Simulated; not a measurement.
**Geometry relaxation, with input and output: Al (part 1 of 2)**

The run: geometry relaxation of Al (slab, 17 atoms in the cell). Method and program: DFT LDA, scalar-relativistic, plane waves, PAW, PAW set soft_1, no spin polarisation.

The structure derives from an entry of the Crystallography Open Database. The input holds or restrains some coordinates. Forces given for the steps count only the free coordinates. Figures and captions count atoms from 1; the log counts them from 0 in places.

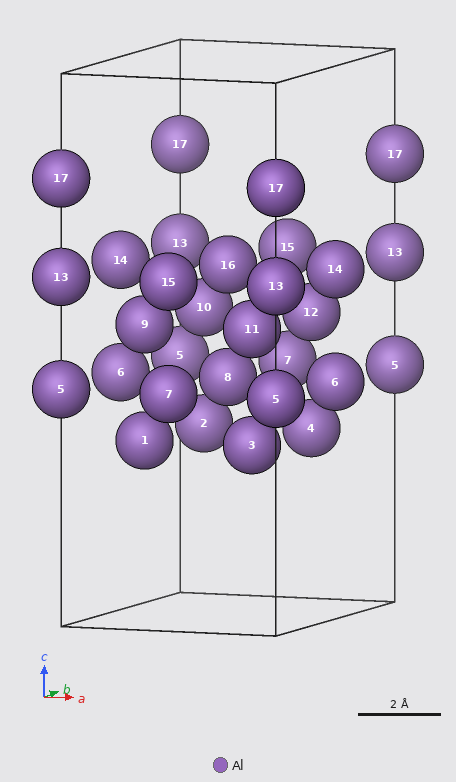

Figure 1. The starting structure (spheres-only view of the cell of the calculation, with the vacuum cut short, seen slightly off an axis; atoms are numbered from 1 in the order of the input). An atom can appear more than once, as a periodic image.

The input
```yaml
crystal:
  lattice:
    - [5.634373102, 0.0, 0.0]
    - [0.0, 7.9682068563, 0.0]
    - [0.0, 0.0, 19.6723116275]
  atoms:
    - { symbol: Al, position: [0.25, 0.25, 0.2033314679] }
    - { symbol: Al, position: [0.25, 0.75, 0.2033314679] }
    - { symbol: Al, position: [0.75, 0.25, 0.2033314679] }
    - { symbol: Al, position: [0.75, 0.75, 0.2033314679] }
    - { symbol: Al, position: [0.0, 0.0, 0.2749343025] }
    - { symbol: Al, position: [0.0, 0.5, 0.2749343025] }
    - { symbol: Al, position: [0.5, 0.0, 0.2749343025] }
    - { symbol: Al, position: [0.5, 0.5, 0.2749343025] }
    - { symbol: Al, position: [0.25, 0.25, 0.3484027381] }
    - { symbol: Al, position: [0.25, 0.75, 0.3484027381] }
    - { symbol: Al, position: [0.75, 0.25, 0.3484027381] }
    - { symbol: Al, position: [0.75, 0.75, 0.3484027381] }
    - { symbol: Al, position: [0.0, 0.0, 0.4154220298] }
    - { symbol: Al, position: [0.0, 0.5, 0.4154220298] }
    - { symbol: Al, position: [0.5, 0.0, 0.4154220298] }
    - { symbol: Al, position: [0.5, 0.5, 0.4154220298] }
    - { symbol: Al, position: [0.0, 0.0, 0.5384375679] }
basis:
  ecutwfc: 420
kpoints:
  mp_grid: { grid: [5, 4, 1] }
hamiltonian:
  xc: lda
  pseudopotentials: { kind: paw, paw: { folder: soft_1 } }
scf:
  occupations: { method: gaussian, width: 0.1 }
output:
  forces: true
  eigenvalues: true
relax:
  adjacent_minimum: "off"
  f_tol: 0.025
  max_steps: 16
  constraints:
    - { sites: [0, 1, 2, 3, 4, 5, 6, 7, 8, 9, 10, 11, 12, 13, 14, 15] }
    - { sites: [16], fix: xy }
efield:
  axis: 3
  dipole_correction: true
  ramp_width: 0.04
```

Launched with:
```bash
dft run input.yaml --threads 2 --pin off --max-ram 6144MiB --backend cpu --events-out ev --progress --plain --runs-dir out
```

Log
```
Warning: [file] the record states the generating functional pbe (its physics header spells it `PBE`), which answers neither for hamiltonian.xc's functional nor for the lda family's — results may be inconsistent (PPs are generated against a specific XC)
Engine: dft, aarch64-unknown-linux-gnu
Pseudopotentials: kind: paw
Pseudopotential: Al, paw, valence charge 3, recommended cutoff 420 eV (normal), [file]
Functional definition: SPW92
  exchange = slater_x
  correlation = pw_c
Crystal: 17 atoms, lattice volume = 883.205 Å³
Basis set: ecut = 420 eV, 17313 PW (Γ)
Bands: 43, of which v1, the nominal top of the filled ones, is band 26 counted from 1 (25 counted from 0)
Symmetry: 4 space group operations
Space group: Pmm2 (ITA 25), of the structure as read, at distance tolerance 9.6e-5 Å
k-points: 9 of 20
Non-local potential: Al, projectors of the file, l = 0: 2, l = 1: 2, l = 2: 1
PAW form: soft (Blöchl's): semilocal exchange-correlation on the pseudo side does not see the compensation charge
PAW frozen core: Al, regenerated for the run's functional, and the local potential with it (the file was generated under x = pbe(κ = 0.804, μ = 0.2195149727645171), c = pbe(β = 0.06672455060314922))
PAW one-centre angular grid: Al, 110 points (default); XC on 64 Gauss nodes
Initial density: superposition of atomic densities (neutral atoms: chi_scale 0, normalization atom)
Initial wavefunctions: pseudopotential atomic-orbital guess
Functional: x = slater, c = lda
SCF iter   1: F=—  HF=-8715.803372 eV  |F-HF|=—  |Δ(HF+E_count)|=         —  Δρ=1.92e-2  dr2=3.41e1  ethr=3.10e-3  p=-0.000 e·Å  D=-1.68e-8 V/Å  ΔV_dip=0.00 eV  dr2_dipole=1.90e0  V_vac-E_F(+/−)=6.45/6.45 eV  ⟨swp⟩=10.6  Hψ=2488  notcnv=0
efield: sawtooth ramp at fractional position 0.8509 (placed from the atoms, in the widest stretch of the axis that holds none; the zero of the levels goes with the place), width 0.0400; the density the first Hamiltonian is built on has a dipole p = -0.000 e·Å; the dipole correction subtracts the counter field D = -1.68e-8 V/Å, which shifts the + side's vacuum level by +0.00 eV against the − side's; the planar-averaged density in the ramp window peaks in size at 4.7e-6 e/Å³
preconditioner: auto → LDOS  [metal: Δε(μ)=0.045 eV  Ē_g=6.246 eV  σ=0.100 eV  W_gap=0.24  n_scr=80 (ndim 8)  ℏωp=8.9 eV  f_vac=0.469  D(μ)=10.27/eV (n_scr^D=44)  β→1.0]
SCF iter   2: F=—  HF=-8711.402903 eV  |F-HF|=—  |Δ(HF+E_count)|=    4.40e0  Δρ=1.03e-2  dr2=2.41e0  ethr=3.10e-3  p=-0.116 e·Å  D=-2.37e-2 V/Å  ΔV_dip=0.47 eV  dr2_dipole=8.31e-2  V_vac-E_F(+/−)=4.53/4.07 eV  ⟨swp⟩=3.8  Hψ=993  notcnv=0  defer=76
SCF iter   3: F=—  HF=-8710.985735 eV  |F-HF|=—  |Δ(HF+E_count)|=   4.17e-1  Δρ=3.07e-3  dr2=8.16e-1  ethr=3.10e-3  p=-0.047 e·Å  D=-9.72e-3 V/Å  ΔV_dip=0.19 eV  dr2_dipole=1.45e-1  V_vac-E_F(+/−)=4.62/4.43 eV  ⟨swp⟩=3.6  Hψ=759  notcnv=0  defer=70
SCF iter   4: F=—  HF=-8710.903280 eV  |F-HF|=—  |Δ(HF+E_count)|=   8.25e-2  Δρ=1.48e-3  dr2=1.20e-1  ethr=1.60e-3  p=-0.020 e·Å  D=-4.12e-3 V/Å  ΔV_dip=0.08 eV  dr2_dipole=1.77e-2  V_vac-E_F(+/−)=4.37/4.29 eV  ⟨swp⟩=1.4  Hψ=344  notcnv=0  defer=70
SCF iter   5: F=—  HF=-8710.886741 eV  |F-HF|=—  |Δ(HF+E_count)|=   1.65e-2  Δρ=5.48e-4  dr2=7.24e-3  ethr=2.36e-4  p=-0.002 e·Å  D=-3.19e-4 V/Å  ΔV_dip=0.01 eV  dr2_dipole=8.45e-5  V_vac-E_F(+/−)=4.25/4.25 eV  ⟨swp⟩=3.0  Hψ=572  notcnv=0  defer=70
SCF iter   6: F=—  HF=-8710.885560 eV  |F-HF|=—  |Δ(HF+E_count)|=   1.18e-3  Δρ=1.91e-4  dr2=1.12e-3  ethr=1.42e-5  p=0.003 e·Å  D=5.96e-4 V/Å  ΔV_dip=-0.01 eV  dr2_dipole=5.20e-6  V_vac-E_F(+/−)=4.25/4.26 eV  ⟨swp⟩=2.1  Hψ=615  notcnv=0  defer=70
SCF iter   7: F=—  HF=-8710.885435 eV  |F-HF|=—  |Δ(HF+E_count)|=   1.25e-4  Δρ=6.12e-5  dr2=9.82e-5  ethr=2.19e-6  p=0.004 e·Å  D=8.91e-4 V/Å  ΔV_dip=-0.02 eV  dr2_dipole=1.67e-6  V_vac-E_F(+/−)=4.25/4.27 eV  ⟨swp⟩=2.1  Hψ=515  notcnv=0  defer=70
SCF iter   8: F=-8710.885417 eV  HF=-8710.885424 eV  |F-HF|=7.01e-6  |Δ(HF+E_count)|=   1.11e-5  Δρ=1.75e-5  dr2=1.05e-5  ethr=3.06e-8  p=0.005 e·Å  D=9.61e-4 V/Å  ΔV_dip=-0.02 eV  dr2_dipole=4.11e-8  V_vac-E_F(+/−)=4.25/4.27 eV  ⟨swp⟩=25.6  Hψ=3238  notcnv=0
SCF 1 converged in 8 iterations: F = -8710.885417 eV  dr2 = 1.05e-5
  greatest PAW one-centre occupation: 0.597 electrons in one spin orbital (limit 2), on the Al atom at site 16 (counted from 0), in its partial waves of l = 0
relax step   1: F+E_penalty+E_count = -8710.88541706 eV  Δ(F+E_penalty+E_count) = +0.000e0 eV  max|allowed force component| = 1.061e0 eV/Å  Δτ_max = 0.0000 Å  (8 SCF iters, dr2 threshold 1.56e-5 eV, accepted)
Initial density: handed on by an earlier stage of this run
Initial wavefunctions: those handed on with the density
iter 1 solved again at ethr=2.65e-4 eV; its pass at ethr=3.10e-3 eV (dr2=1.35e-1 eV) is discarded
SCF iter   1: F=—  HF=-8710.975273 eV  |F-HF|=—  |Δ(HF+E_count)|=         —  Δρ=1.23e-3  dr2=1.19e-1  ethr=2.65e-4  p=0.005 e·Å  D=9.61e-4 V/Å  ΔV_dip=-0.02 eV  dr2_dipole=5.03e-2  V_vac-E_F(+/−)=4.22/4.24 eV  ⟨swp⟩=1.0  Hψ=1208  notcnv=0  defer=71
efield: sawtooth ramp at fractional position 0.8509 (handed on by an earlier solve), width 0.0400; the density the first Hamiltonian is built on has a dipole p = 0.005 e·Å; the dipole correction subtracts the counter field D = 9.61e-4 V/Å, which shifts the + side's vacuum level by -0.02 eV against the − side's; the planar-averaged density in the ramp window peaks in size at 3.3e-6 e/Å³
preconditioner: auto → LDOS  [metal: Δε(μ)=0.028 eV  Ē_g=5.860 eV  σ=0.100 eV  W_gap=0.16  n_scr=80 (ndim 8)  ℏωp=8.9 eV  f_vac=0.485  D(μ)=11.21/eV (n_scr^D=60)  β→1.0]
SCF iter   2: F=—  HF=-8710.964833 eV  |F-HF|=—  |Δ(HF+E_count)|=   1.04e-2  Δρ=3.64e-4  dr2=5.49e-3  ethr=2.34e-4  p=0.029 e·Å  D=6.01e-3 V/Å  ΔV_dip=-0.12 eV  dr2_dipole=1.18e-3  V_vac-E_F(+/−)=4.14/4.26 eV  ⟨swp⟩=1.6  Hψ=318  notcnv=0  defer=71
SCF iter   3: F=—  HF=-8710.964189 eV  |F-HF|=—  |Δ(HF+E_count)|=   6.44e-4  Δρ=1.78e-4  dr2=1.03e-3  ethr=1.08e-5  p=0.033 e·Å  D=6.70e-3 V/Å  ΔV_dip=-0.13 eV  dr2_dipole=1.25e-4  V_vac-E_F(+/−)=4.13/4.26 eV  ⟨swp⟩=2.0  Hψ=559  notcnv=0  defer=71
SCF iter   4: F=—  HF=-8710.964083 eV  |F-HF|=—  |Δ(HF+E_count)|=   1.06e-4  Δρ=3.98e-5  dr2=5.65e-5  ethr=2.03e-6  p=0.034 e·Å  D=6.96e-3 V/Å  ΔV_dip=-0.14 eV  dr2_dipole=2.84e-6  V_vac-E_F(+/−)=4.12/4.26 eV  ⟨swp⟩=2.1  Hψ=511  notcnv=0  defer=71
SCF iter   5: F=-8710.964077 eV  HF=-8710.964077 eV  |F-HF|=8.21e-7  |Δ(HF+E_count)|=   5.30e-6  Δρ=1.03e-5  dr2=2.53e-6  ethr=1.11e-7  p=0.034 e·Å  D=7.04e-3 V/Å  ΔV_dip=-0.14 eV  dr2_dipole=6.29e-10  V_vac-E_F(+/−)=4.12/4.26 eV  ⟨swp⟩=20.9  Hψ=2659  notcnv=0
SCF 2 converged in 5 iterations: F = -8710.964077 eV  dr2 = 2.53e-6
  greatest PAW one-centre occupation: 0.598 electrons in one spin orbital (limit 2), on the Al atom at site 16 (counted from 0), in its partial waves of l = 0
relax step   2: F+E_penalty+E_count = -8710.96407660 eV  Δ(F+E_penalty+E_count) = -7.866e-2 eV  max|allowed force component| = 2.486e-1 eV/Å  Δτ_max = 0.1251 Å  (5 SCF iters, dr2 threshold 7.03e-5 eV, accepted)
SCF iter   1: F=—  HF=-8710.971274 eV  |F-HF|=—  |Δ(HF+E_count)|=         —  Δρ=4.10e-4  dr2=1.36e-2  ethr=2.73e-4  p=0.034 e·Å  D=7.04e-3 V/Å  ΔV_dip=-0.14 eV  dr2_dipole=5.96e-3  V_vac-E_F(+/−)=4.12/4.26 eV  ⟨swp⟩=2.0  Hψ=768  notcnv=0  defer=61
efield: sawtooth ramp at fractional position 0.8509 (handed on by an earlier solve), width 0.0400; the density the first Hamiltonian is built on has a dipole p = 0.034 e·Å; the dipole correction subtracts the counter field D = 7.04e-3 V/Å, which shifts the + side's vacuum level by -0.14 eV against the − side's; the planar-averaged density in the ramp window peaks in size at 3.4e-6 e/Å³
preconditioner: auto → LDOS  [metal: Δε(μ)=0.033 eV  Ē_g=5.848 eV  σ=0.100 eV  W_gap=0.19  n_scr=80 (ndim 8)  ℏωp=8.9 eV  f_vac=0.484  D(μ)=10.53/eV (n_scr^D=44)  β→1.0]
SCF iter   2: F=—  HF=-8710.970026 eV  |F-HF|=—  |Δ(HF+E_count)|=   1.25e-3  Δρ=1.22e-4  dr2=3.61e-4  ethr=2.66e-5  p=0.045 e·Å  D=9.25e-3 V/Å  ΔV_dip=-0.18 eV  dr2_dipole=6.02e-6  V_vac-E_F(+/−)=4.08/4.26 eV  ⟨swp⟩=1.0  Hψ=459  notcnv=0  defer=61
SCF iter   3: F=—  HF=-8710.970016 eV  |F-HF|=—  |Δ(HF+E_count)|=   1.04e-5  Δρ=5.09e-5  dr2=7.63e-5  ethr=7.08e-7  p=0.045 e·Å  D=9.20e-3 V/Å  ΔV_dip=-0.18 eV  dr2_dipole=8.24e-6  V_vac-E_F(+/−)=4.08/4.26 eV  ⟨swp⟩=2.1  Hψ=552  notcnv=0  defer=61
SCF iter   4: F=—  HF=-8710.970013 eV  |F-HF|=—  |Δ(HF+E_count)|=   3.27e-6  Δρ=1.24e-5  dr2=5.54e-6  ethr=1.50e-7  p=0.045 e·Å  D=9.30e-3 V/Å  ΔV_dip=-0.18 eV  dr2_dipole=3.26e-9  V_vac-E_F(+/−)=4.08/4.26 eV  ⟨swp⟩=2.4  Hψ=508  notcnv=0  defer=61
SCF iter   5: F=-8710.970013 eV  HF=-8710.970013 eV  |F-HF|=7.14e-8  |Δ(HF+E_count)|=   2.20e-8  Δρ=3.25e-6  dr2=2.32e-7  ethr=7.58e-9  p=0.045 e·Å  D=9.31e-3 V/Å  ΔV_dip=-0.18 eV  dr2_dipole=5.75e-9  V_vac-E_F(+/−)=4.08/4.26 eV  ⟨swp⟩=17.7  Hψ=2396  notcnv=0
SCF 3 converged in 5 iterations: F = -8710.970013 eV  dr2 = 2.32e-7
relax step   3: F+E_penalty+E_count = -8710.97001250 eV  Δ(F+E_penalty+E_count) = -5.936e-3 eV  max|allowed force component| = 3.437e-2 eV/Å  Δτ_max = 0.0428 Å  (5 SCF iters, dr2 threshold 3.86e-6 eV, accepted)
SCF iter   1: F=—  HF=-8710.970151 eV  |F-HF|=—  |Δ(HF+E_count)|=         —  Δρ=7.22e-5  dr2=4.09e-4  ethr=8.61e-6  p=0.045 e·Å  D=9.31e-3 V/Å  ΔV_dip=-0.18 eV  dr2_dipole=1.80e-4  V_vac-E_F(+/−)=4.08/4.26 eV  ⟨swp⟩=2.0  Hψ=685  notcnv=0  defer=2
efield: sawtooth ramp at fractional position 0.8509 (handed on by an earlier solve), width 0.0400; the density the first Hamiltonian is built on has a dipole p = 0.045 e·Å; the dipole correction subtracts the counter field D = 9.31e-3 V/Å, which shifts the + side's vacuum level by -0.18 eV against the − side's; the planar-averaged density in the ramp window peaks in size at 3.3e-6 e/Å³
preconditioner: auto → LDOS  [metal: Δε(μ)=0.031 eV  Ē_g=5.844 eV  σ=0.100 eV  W_gap=0.17  n_scr=80 (ndim 8)  ℏωp=8.9 eV  f_vac=0.484  D(μ)=10.24/eV (n_scr^D=44)  β→1.0]
SCF iter   2: F=—  HF=-8710.970113 eV  |F-HF|=—  |Δ(HF+E_count)|=   3.86e-5  Δρ=2.20e-5  dr2=1.09e-5  ethr=8.02e-7  p=0.047 e·Å  D=9.73e-3 V/Å  ΔV_dip=-0.19 eV  dr2_dipole=2.34e-9  V_vac-E_F(+/−)=4.07/4.26 eV  ⟨swp⟩=1.0  Hψ=459  notcnv=0  defer=2
SCF iter   3: F=—  HF=-8710.970139 eV  |F-HF|=—  |Δ(HF+E_count)|=   2.62e-5  Δρ=8.56e-6  dr2=2.09e-6  ethr=2.15e-8  p=0.047 e·Å  D=9.71e-3 V/Å  ΔV_dip=-0.19 eV  dr2_dipole=2.33e-7  V_vac-E_F(+/−)=4.07/4.26 eV  ⟨swp⟩=2.0  Hψ=526  notcnv=0  defer=2
SCF iter   4: F=—  HF=-8710.970139 eV  |F-HF|=—  |Δ(HF+E_count)|=   1.35e-7  Δρ=2.16e-6  dr2=1.73e-7  ethr=4.10e-9  p=0.047 e·Å  D=9.73e-3 V/Å  ΔV_dip=-0.19 eV  dr2_dipole=7.88e-10  V_vac-E_F(+/−)=4.07/4.26 eV  ⟨swp⟩=2.3  Hψ=515  notcnv=0  defer=2
SCF iter   5: F=-8710.970139 eV  HF=-8710.970139 eV  |F-HF|=2.88e-9  |Δ(HF+E_count)|=   4.17e-9  Δρ=5.67e-7  dr2=7.34e-9  ethr=1.96e-10  p=0.047 e·Å  D=9.73e-3 V/Å  ΔV_dip=-0.19 eV  dr2_dipole=4.73e-10  V_vac-E_F(+/−)=4.07/4.26 eV  ⟨swp⟩=13.4  Hψ=2025  notcnv=0
SCF 4 converged in 5 iterations: F = -8710.970139 eV  dr2 = 7.34e-9
relax step   4: F+E_penalty+E_count = -8710.97013912 eV  Δ(F+E_penalty+E_count) = -1.266e-4 eV  max|allowed force component| = 1.208e-3 eV/Å  Δτ_max = 0.0077 Å  (5 SCF iters, accepted)
```

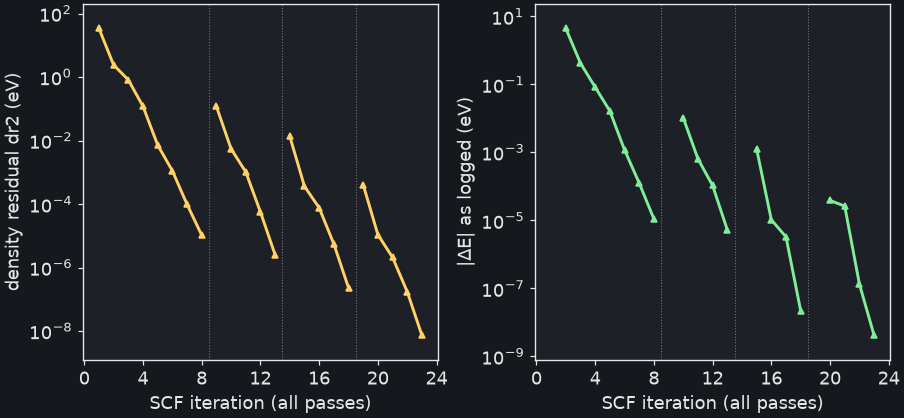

Figure 2. Convergence of the self-consistent field: density residual dr2 and size of the energy change against the SCF iteration. The dotted lines part the SCF passes of the relaxation: geometry steps, rejected trials and re-solves on a re-selected basis. The passes take 8, 5, 5 and 5 iterations.

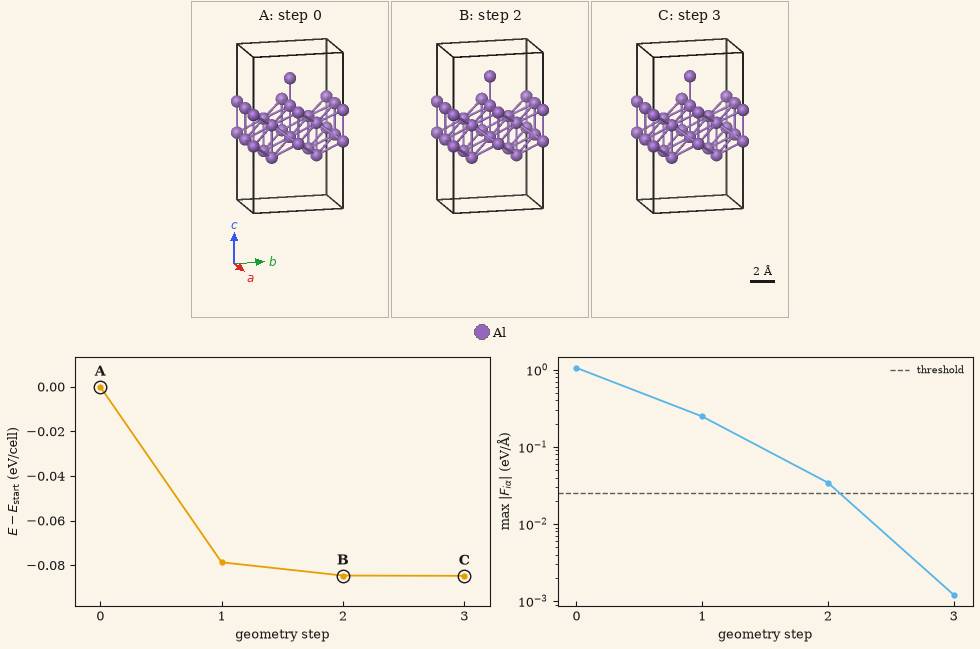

Figure 3. Frames of the restrained relaxation (ball-and-stick view of the cell of the calculation, with the vacuum cut short (origin shifted), seen slightly off an axis) above the curves, on which the letters mark them (the first geometry is step 0 here and step 1 in the log).

Cost: the LDA relaxation behind this (17 atoms in its input) took 60 s on 2 threads of Arm Neoverse V1, with a peak memory of 0.89 GiB. The host was shared, and the program was a development build.
